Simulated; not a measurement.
# Electron bands of ZrGeSe

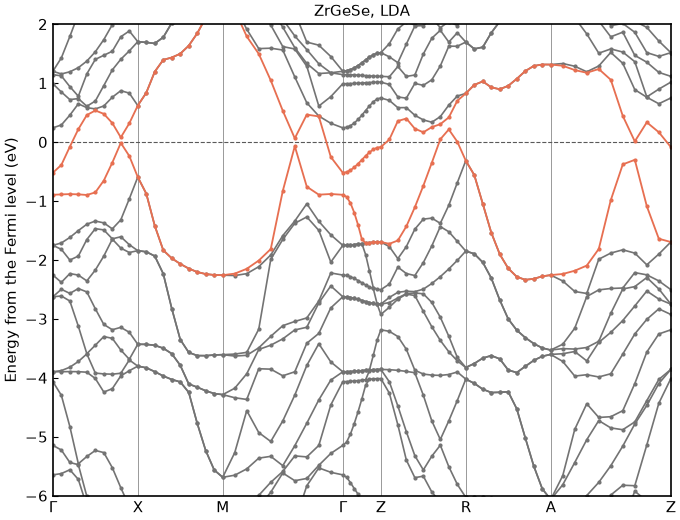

ZrGeSe (space group P4/nmm, No. 129), with a = 3.690 Å and c = 8.240 Å. The plot shows bands computed with LDA (a plane-wave cutoff of 420 eV and 8 × 8 × 4 k-points). Dots are the computed points. Zero is the Fermi level.

There is no gap: two bands pass through the Fermi level on the path. The lowest of them runs from −2.34 eV between A and R (about 30 % of the way from A) to 0.21 eV between R and Z (about 20 % of the way from R). Another, higher up, runs from −0.52 eV at Γ to 2.61 eV at M. Spin–orbit coupling isn't included.

Run time: 15 s on 4 threads of Arm Neoverse V2, shared host (SCF and bands, LDA, ZrGeSe, 6 atoms, k-mesh 8×8×4, cutoff 420 eV).
